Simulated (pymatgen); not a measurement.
# From powder lines to a crystal structure

A compound of strontium and chlorine in the ratio 1 : 2, with a density of 3.10 g/cm³, gives this powder pattern with Cu Kα₁ radiation (1.5406 Å). What is its structure?

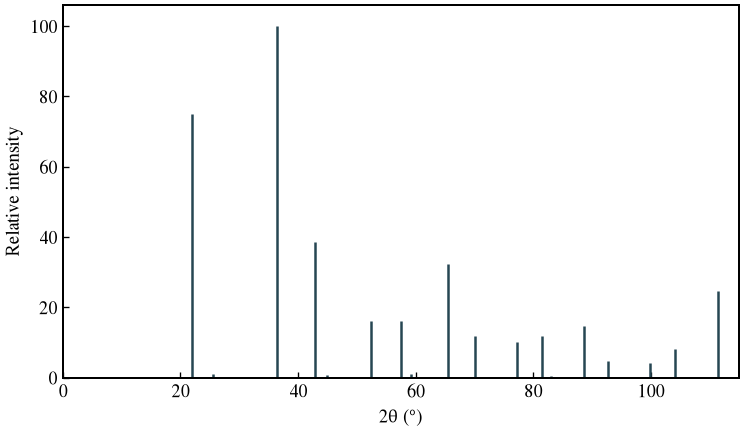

## Solution

1. With Cu Kα₁ radiation (1.5406 Å) the first seven lines stand at 2θ = 22.05°, 36.39°, 42.96°, 52.42°, 57.53°, 59.18° and 65.49°. Their sin² θ stand to each other as 3, 8, 11, 16, 19, 20 and 24, sums of three squares. Only lines with all indices odd or all even occur, so the lattice is face-centred cubic, with a = 6.977 Å.
2. A formula unit weighs 158.5 g/mol. With the density of 3.10 g/cm³ the cell holds ρa³N_A/M = 4.00 of them, so four.
3. The four strontium atoms take the points of the face-centred lattice. Eight chlorine atoms fit where a cubic cell has eight equal places of high symmetry, at the quarters of its diagonals.

SrCl₂ has the fluorite structure, space group Fm3̄m, a = 6.977 Å. Each chlorine atom has four strontium neighbours at √3a/4 = 3.02 Å. (The pattern is a simulation.)

Cost of the run (pymatgen, X-ray powder pattern, SrCl2): 1.3 s of wall time on 1 thread of Arm Neoverse V2, shared host.
